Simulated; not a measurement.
**Geometry relaxation of BN (part 1 of 2)**

BN (P6₃/mmc, 4 atoms in the cell), computed with DFT LDA, scalar-relativistic, plane waves, PAW, no spin polarisation.

The structure derives from an entry of the Crystallography Open Database. Figures and captions count atoms from 1; the log counts them from 0 in places.

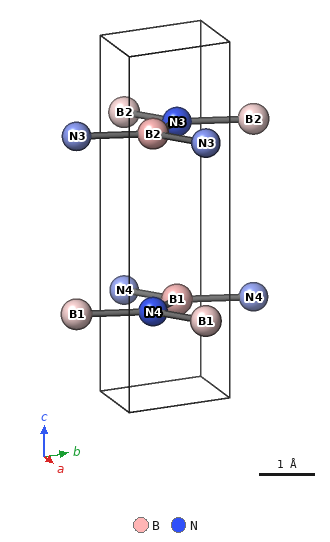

**Figure 1.** The structure as given in the input (ball-and-stick view of the cell of the calculation, seen slightly off an axis; neighbours outside the cell are drawn fainter; atoms are numbered from 1 in the order of the input). Near neighbours in the crystal (not all of them lie inside the picture): B has 3 N at 1.44 Å; N has 3 B at 1.44 Å.

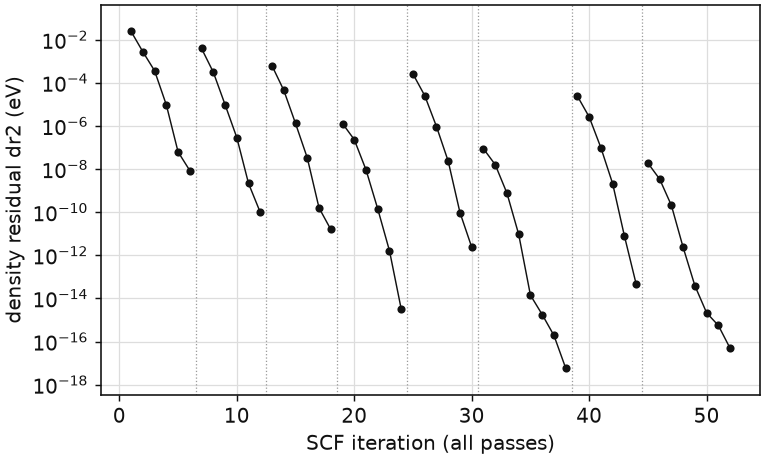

**Figure 2.** Convergence of the self-consistent field: density residual dr2 against the SCF iteration. The dotted lines part the SCF passes of the relaxation: geometry steps, rejected trials and re-solves on a re-selected basis. The 8 passes take 6 to 8 iterations each, 52 in all.

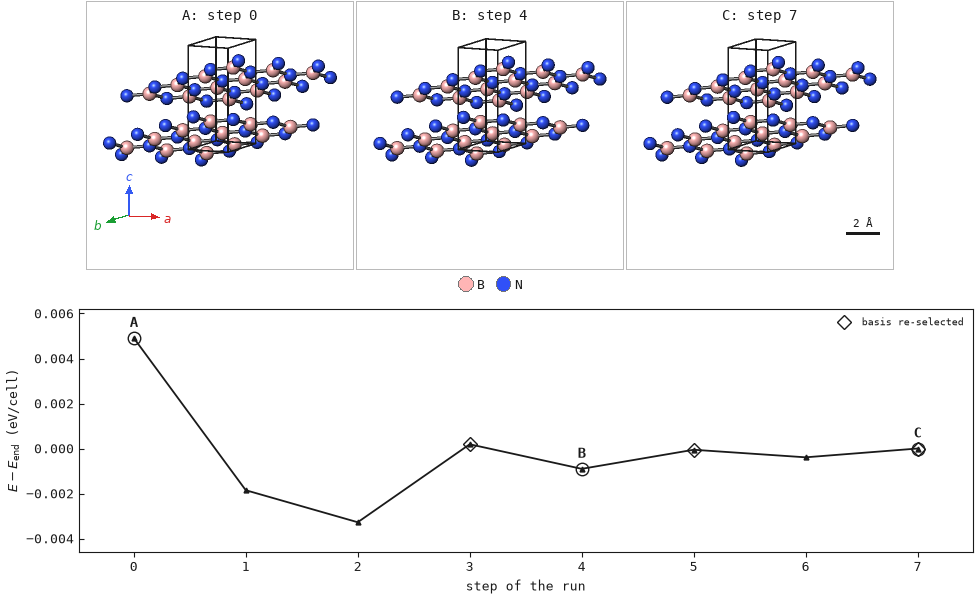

**Figure 3.** Frames of the relaxation (ball-and-stick view of the cell of the calculation, repeated 3 × 4 × 1, with bonded neighbours outside it, seen at an oblique angle) above the curves, on which the letters mark them (the first geometry is step 0 here and step 1 in the log).

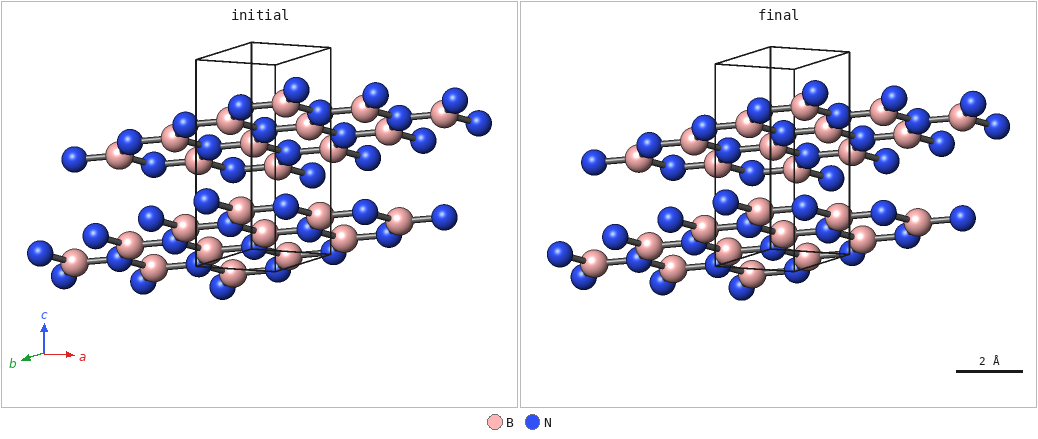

**Figure 4.** Before (left) and after (right) the relaxation, at one scale (ball-and-stick view of the cell of the calculation, repeated 3 × 4 × 1, with bonded neighbours outside it, seen at an oblique angle). The atoms keep their places relative to the cell (all moves are under 0.005 Å). The drawn cell changes as follows: a = b 2.498 → 2.489 Å (−0.4 %), c 6.636 → 6.495 Å (−2.1 %); the volume changes by −2.8 %. Among the contacts that change: B1–N4 1.442 → 1.437 Å. The space group stays P6_3/mmc (No. 194). After 4 geometry steps the energy has fallen by 5.3 meV per cell of the calculation. All forces vanish by symmetry, so only the cell relaxes. Pressure: −2.94 GPa at the start and −0.01 GPa at the end. The basis was re-selected twice at an unchanged geometry, which shifts the energy a little without any move. The energy change given includes the shifts at the re-selections in mid-walk, which come without any move. A last SCF at the same geometry on a re-selected plane-wave basis shifts the energy by +0.4 meV per cell of the calculation. (Atoms are counted from 1 in the order of the input.)

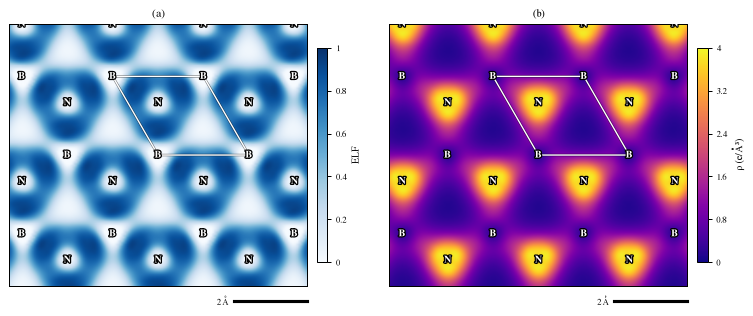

**Figure 5.** (a) ELF; (b) valence charge density (pseudo) on the (001) plane of the conventional cell. Atoms in the plane: B and N. B–N (1.44 Å): ρ is about 1.8 e/Å³ halfway; the ELF peaks at about 0.95 between the atoms, which marks a polar covalent bond. Away from the nuclei the density in this plane falls to 0.15 e/Å³ at its lowest. Core electrons are frozen (PAW), so the fields are smoothed inside the atomic spheres.

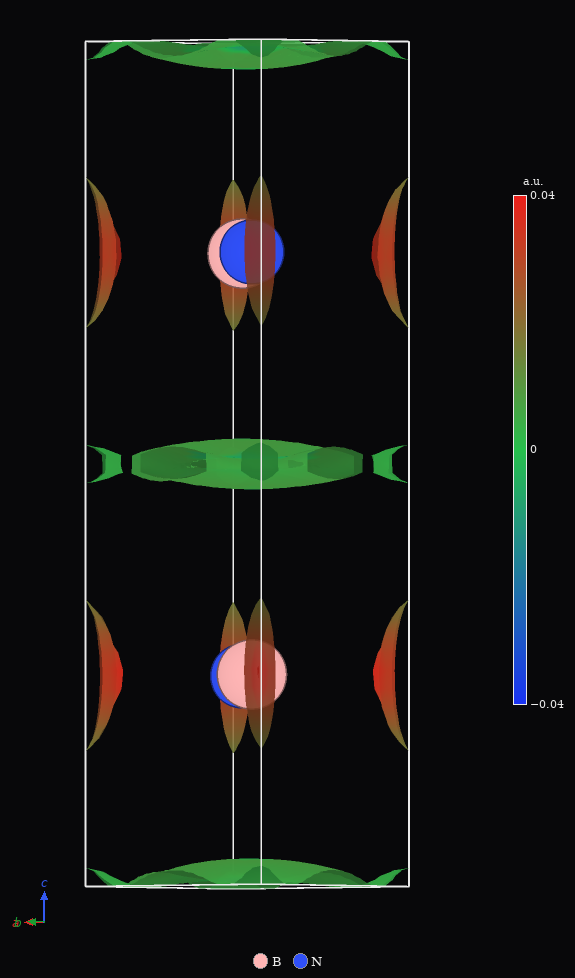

**Figure 6.** Non-covalent interaction (NCI) plot: the surface where the reduced density gradient is 0.5, for densities under 0.05 a.u., coloured by sign(λ₂)ρ; seen at an oblique angle. The outline is the cell set on symmetry axes. Between B on one side and B on the other: a weak, van der Waals-like contact (green) (×2) Sheets between layers or molecules: weak, van der Waals-like contact (green) (×2)

The input and output of the run follow.

Input
```yaml
crystal:
  lattice:
    - [2.49824, 0.0, 0.0]
    - [-1.24912, 2.1635393048, 0.0]
    - [0.0, 0.0, 6.6357]
  atoms:
    - { symbol: B, position: [0.3333333333, 0.6666666667, 0.25] }
    - { symbol: B, position: [0.6666666667, 0.3333333333, 0.75] }
    - { symbol: "N", position: [0.3333333333, 0.6666666667, 0.75] }
    - { symbol: "N", position: [0.6666666667, 0.3333333333, 0.25] }
basis:
  ecutwfc: 420
kpoints:
  mp_grid: { grid: [12, 12, 4] }
hamiltonian:
  xc: lda
scf:
  occupations: { method: gaussian, width: 0.02 }
output:
  forces: true
  stress: true
  eigenvalues: true
  write_density: true
  write_potential: true
  elf: true
  volumetric_format: npy
relax:
  adjacent_minimum: "off"
  f_tol: 0.005
  max_steps: 80
  cell: { stress_tol: 0.05 }
```

Launched with:
```bash
dft run input.yaml --threads 1 --pin off --max-ram 3072MiB --backend cpu --events-out ev --progress --plain --runs-dir out
```

Log
```
Engine: dft, x86_64-unknown-linux-gnu
Pseudopotentials: kind: paw
Pseudopotential: B, paw, valence charge 3, recommended cutoff 420 eV (normal), B.paw
Pseudopotential: N, paw, valence charge 5, recommended cutoff 420 eV (normal), N.paw
Functional definition: SPW92
  exchange = slater_x
  correlation = pw_c
Crystal: 4 atoms, lattice volume = 35.866 Å³
Basis set: ecut = 420 eV, 689 PW (Γ)
Bands: 12, of which v1, the nominal top of the filled ones, is band 8 counted from 1 (7 counted from 0)
Symmetry: 24 space group operations
Space group: P63/mmc (ITA 194), of the structure as read, at distance tolerance 3.3e-5 Å
k-points: 57 of 576
Non-local potential: B, projectors of the file, l = 0: 2, l = 1: 2, l = 2: 1
Non-local potential: N, projectors of the file, l = 0: 2, l = 1: 2, l = 2: 1
PAW form: soft (Blöchl's): semilocal exchange-correlation on the pseudo side does not see the compensation charge
PAW frozen core: B, regenerated for the run's functional, and the local potential with it (the file was generated under x = pbe(κ = 0.804, μ = 0.2195149727645171), c = pbe(β = 0.06672455060314922))
PAW frozen core: N, regenerated for the run's functional, and the local potential with it (the file was generated under x = pbe(κ = 0.804, μ = 0.2195149727645171), c = pbe(β = 0.06672455060314922))
PAW one-centre angular grid: B, 110 points (default); XC on 64 Gauss nodes
PAW one-centre angular grid: N, 110 points (default); XC on 64 Gauss nodes
Initial density: superposition of atomic densities (neutral atoms: chi_scale 0, normalization atom), corrected by the library's trained network
Initial wavefunctions: pseudopotential atomic-orbital guess
Functional: x = slater, c = lda
SCF iter   1: F=—  HF=-1052.695477 eV  |F-HF|=—  |Δ(HF+E_count)|=         —  Δρ=8.65e-3  dr2=2.43e-2  ethr=1.77e-3  ⟨swp⟩=6.3  Hψ=4242  notcnv=0
preconditioner: auto → none  [insulator: Δε(μ)=3.989 eV  Ē_g=15.611 eV  σ=0.020 eV  W_gap=1.00  n_scr=4 (ndim 8)  ℏωp=24.8 eV  f_vac=0.022  D(μ)=0.00/eV (n_scr^D=0)  ε∞_Penn≈3.5]
SCF iter   2: F=—  HF=-1052.689457 eV  |F-HF|=—  |Δ(HF+E_count)|=   6.02e-3  Δρ=4.13e-3  dr2=2.78e-3  ethr=1.52e-4  ⟨swp⟩=2.9  Hψ=1756  notcnv=0
SCF iter   3: F=—  HF=-1052.688624 eV  |F-HF|=—  |Δ(HF+E_count)|=   8.33e-4  Δρ=1.57e-3  dr2=3.65e-4  ethr=1.74e-5  ⟨swp⟩=2.1  Hψ=1254  notcnv=0
SCF iter   4: F=—  HF=-1052.688535 eV  |F-HF|=—  |Δ(HF+E_count)|=   8.92e-5  Δρ=2.32e-4  dr2=9.53e-6  ethr=2.28e-6  ⟨swp⟩=1.0  Hψ=684  notcnv=0
SCF iter   5: F=—  HF=-1052.688534 eV  |F-HF|=—  |Δ(HF+E_count)|=   1.46e-6  Δρ=2.29e-5  dr2=6.28e-8  ethr=5.96e-8  ⟨swp⟩=2.5  Hψ=1159  notcnv=0
SCF iter   6: F=-1052.688534 eV  HF=-1052.688534 eV  |F-HF|=5.11e-9  |Δ(HF+E_count)|=   2.12e-8  Δρ=8.17e-6  dr2=8.51e-9  ethr=3.92e-10  ⟨swp⟩=5.4  Hψ=3903  notcnv=0
SCF 1 converged in 6 iterations: F = -1052.688534 eV  dr2 = 8.51e-9
  greatest PAW one-centre occupation: 0.791 electrons in one spin orbital (limit 2), on the N atom at site 3 (counted from 0), in its partial waves of l = 0
relax step   1: F+E_penalty+E_count = -1052.68853381 eV  Δ(F+E_penalty+E_count) = +0.000e0 eV  max|allowed force component| = 1.090e-15 eV/Å  Δτ_max = 0.0000 Å  P = -2.940 GPa  Ω = 35.866 Å³  (6 SCF iters, dr2 threshold 1.00e-7 eV, accepted)
Crystal: 4 atoms, lattice volume = 35.288 Å³
Basis set: ecut = 420 eV, 687 PW (Γ)
Initial density: handed on by an earlier stage of this run
Initial wavefunctions: those handed on with the density
iter 1 solved again at ethr=2.41e-5 eV; its pass at ethr=3.10e-3 eV (dr2=3.86e-3 eV) is discarded
SCF iter   1: F=—  HF=-1052.696800 eV  |F-HF|=—  |Δ(HF+E_count)|=         —  Δρ=2.91e-3  dr2=3.93e-3  ethr=2.41e-5  ⟨swp⟩=1.4  Hψ=5272  notcnv=0
preconditioner: auto → none  [insulator: Δε(μ)=4.117 eV  Ē_g=15.779 eV  σ=0.020 eV  W_gap=1.00  n_scr=4 (ndim 8)  ℏωp=25.0 eV  f_vac=0.006  D(μ)=0.00/eV (n_scr^D=0)  ε∞_Penn≈3.5]
SCF iter   2: F=—  HF=-1052.695409 eV  |F-HF|=—  |Δ(HF+E_count)|=   1.39e-3  Δρ=8.62e-4  dr2=3.13e-4  ethr=2.41e-5  ⟨swp⟩=2.5  Hψ=1292  notcnv=0
SCF iter   3: F=—  HF=-1052.695298 eV  |F-HF|=—  |Δ(HF+E_count)|=   1.11e-4  Δρ=1.96e-4  dr2=9.81e-6  ethr=1.95e-6  ⟨swp⟩=2.7  Hψ=1168  notcnv=0
iter 4 did not close the SCF: its close was put off for the readings that it lacked (scf_convergence_deferred on its scf_iter line)
SCF iter   4: F=-1052.695298 eV  HF=-1052.695298 eV  |F-HF|=6.14e-8  |Δ(HF+E_count)|=   6.68e-7  Δρ=4.58e-5  dr2=2.90e-7  ethr=6.13e-8  ⟨swp⟩=2.4  Hψ=1066  notcnv=0
iter 5 did not close the SCF: its close was put off for the readings that it lacked (scf_convergence_deferred on its scf_iter line)
SCF iter   5: F=-1052.695298 eV  HF=-1052.695298 eV  |F-HF|=1.48e-9  |Δ(HF+E_count)|=   7.38e-8  Δρ=2.90e-6  dr2=2.15e-9  ethr=1.82e-9  ⟨swp⟩=1.4  Hψ=789  notcnv=0
SCF iter   6: F=-1052.695298 eV  HF=-1052.695298 eV  |F-HF|=8.07e-11  |Δ(HF+E_count)|=  8.65e-10  Δρ=6.62e-7  dr2=9.76e-11  ethr=1.34e-11  ⟨swp⟩=5.0  Hψ=3712  notcnv=0
SCF 2 converged in 6 iterations: F = -1052.695298 eV  dr2 = 9.76e-11
  greatest PAW one-centre occupation: 0.792 electrons in one spin orbital (limit 2), on the N atom at site 3 (counted from 0), in its partial waves of l = 0
relax step   2: F+E_penalty+E_count = -1052.69529770 eV  Δ(F+E_penalty+E_count) = -6.764e-3 eV  max|allowed force component| = 1.492e-16 eV/Å  Δτ_max = 0.0000 Å  P = -0.994 GPa  Ω = 35.288 Å³  energy of the carried Pulay correction = +2.936e-3 eV  (6 SCF iters, dr2 threshold 4.00e-7 eV, accepted)
Crystal: 4 atoms, lattice volume = 35.090 Å³
Basis set: ecut = 420 eV, 663 PW (Γ)
iter 1 solved again at ethr=4.13e-6 eV; its pass at ethr=3.10e-3 eV (dr2=6.61e-4 eV) is discarded
SCF iter   1: F=—  HF=-1052.696963 eV  |F-HF|=—  |Δ(HF+E_count)|=         —  Δρ=1.19e-3  dr2=6.20e-4  ethr=4.13e-6  ⟨swp⟩=1.0  Hψ=4740  notcnv=0
preconditioner: auto → none  [insulator: Δε(μ)=4.098 eV  Ē_g=15.798 eV  σ=0.020 eV  W_gap=1.00  n_scr=4 (ndim 8)  ℏωp=25.1 eV  f_vac=0.009  D(μ)=0.00/eV (n_scr^D=0)  ε∞_Penn≈3.5]
SCF iter   2: F=—  HF=-1052.696737 eV  |F-HF|=—  |Δ(HF+E_count)|=   2.26e-4  Δρ=3.35e-4  dr2=4.53e-5  ethr=3.88e-6  ⟨swp⟩=2.4  Hψ=1091  notcnv=0
SCF iter   3: F=—  HF=-1052.696721 eV  |F-HF|=—  |Δ(HF+E_count)|=   1.63e-5  Δρ=7.28e-5  dr2=1.31e-6  ethr=2.83e-7  ⟨swp⟩=2.7  Hψ=1157  notcnv=0
iter 4 did not close the SCF: its close was put off for the readings that it lacked (scf_convergence_deferred on its scf_iter line)
SCF iter   4: F=-1052.696721 eV  HF=-1052.696721 eV  |F-HF|=5.23e-9  |Δ(HF+E_count)|=   2.09e-7  Δρ=1.60e-5  dr2=3.33e-8  ethr=8.16e-9  ⟨swp⟩=2.6  Hψ=1144  notcnv=0
iter 5 did not close the SCF: its close was put off for the readings that it lacked (scf_convergence_deferred on its scf_iter line)
SCF iter   5: F=-1052.696721 eV  HF=-1052.696721 eV  |F-HF|=1.05e-10  |Δ(HF+E_count)|=   6.43e-9  Δρ=7.91e-7  dr2=1.59e-10  ethr=2.08e-10  ⟨swp⟩=1.1  Hψ=721  notcnv=0
SCF iter   6: F=-1052.696721 eV  HF=-1052.696721 eV  |F-HF|=1.30e-11  |Δ(HF+E_count)|=  7.14e-11  Δρ=2.63e-7  dr2=1.59e-11  ethr=1.00e-12  ⟨swp⟩=4.2  Hψ=3359  notcnv=0
SCF 3 converged in 6 iterations: F = -1052.696721 eV  dr2 = 1.59e-11
  greatest PAW one-centre occupation: 0.793 electrons in one spin orbital (limit 2), on the N atom at site 3 (counted from 0), in its partial waves of l = 0
relax step   3: F+E_penalty+E_count = -1052.69672076 eV  Δ(F+E_penalty+E_count) = -1.423e-3 eV  max|allowed force component| = 5.933e-16 eV/Å  Δτ_max = 0.0000 Å  P = -0.005 GPa  Ω = 35.090 Å³  energy of the carried Pulay correction = +3.931e-3 eV  (6 SCF iters, dr2 threshold 4.00e-7 eV, accepted)
Initial wavefunctions: pseudopotential atomic-orbital guess (no wavefunctions were taken with the density)
iter 1 solved again at ethr=1.30e-7 eV; its pass at ethr=3.10e-3 eV (dr2=2.08e-5 eV) is discarded
SCF iter   1: F=—  HF=-1052.693255 eV  |F-HF|=—  |Δ(HF+E_count)|=         —  Δρ=1.62e-4  dr2=1.30e-6  ethr=1.30e-7  ⟨swp⟩=3.1  Hψ=5959  notcnv=0
preconditioner: auto → none  [insulator: Δε(μ)=4.085 eV  Ē_g=15.787 eV  σ=0.020 eV  W_gap=1.00  n_scr=4 (ndim 8)  ℏωp=25.1 eV  f_vac=0.010  D(μ)=0.00/eV (n_scr^D=0)  ε∞_Penn≈3.5]
SCF iter   2: F=—  HF=-1052.693256 eV  |F-HF|=—  |Δ(HF+E_count)|=   9.30e-7  Δρ=7.63e-5  dr2=2.34e-7  ethr=8.14e-9  ⟨swp⟩=2.5  Hψ=1147  notcnv=0
SCF iter   3: F=—  HF=-1052.693256 eV  |F-HF|=—  |Δ(HF+E_count)|=   2.51e-7  Δρ=1.24e-5  dr2=9.27e-9  ethr=1.46e-9  ⟨swp⟩=1.2  Hψ=760  notcnv=0
SCF iter   4: F=—  HF=-1052.693256 eV  |F-HF|=—  |Δ(HF+E_count)|=   6.78e-9  Δρ=1.21e-6  dr2=1.42e-10  ethr=5.79e-11  ⟨swp⟩=2.2  Hψ=1121  notcnv=0
iter 5 did not close the SCF: its close was put off for the readings that it lacked (scf_convergence_deferred on its scf_iter line)
SCF iter   5: F=-1052.693256 eV  HF=-1052.693256 eV  |F-HF|=1.14e-12  |Δ(HF+E_count)|=  2.57e-11  Δρ=8.25e-8  dr2=1.61e-12  ethr=1.00e-12  ⟨swp⟩=2.0  Hψ=1119  notcnv=0
SCF iter   6: F=-1052.693256 eV  HF=-1052.693256 eV  |F-HF|=4.55e-13  |Δ(HF+E_count)|=  6.82e-13  Δρ=4.71e-9  dr2=3.18e-15  ethr=1.00e-12  ⟨swp⟩=3.8  Hψ=2645  notcnv=0
SCF 4 converged in 6 iterations: F = -1052.693256 eV  dr2 = 3.18e-15
```

Run time: the LDA cell relaxation behind this (4 atoms in its input) took 29 s on one thread of Intel Xeon at 2.5 GHz (Skylake/Cascade Lake), with a peak memory of 0.33 GiB. The host was shared, so the time is rough. The program was a development build.
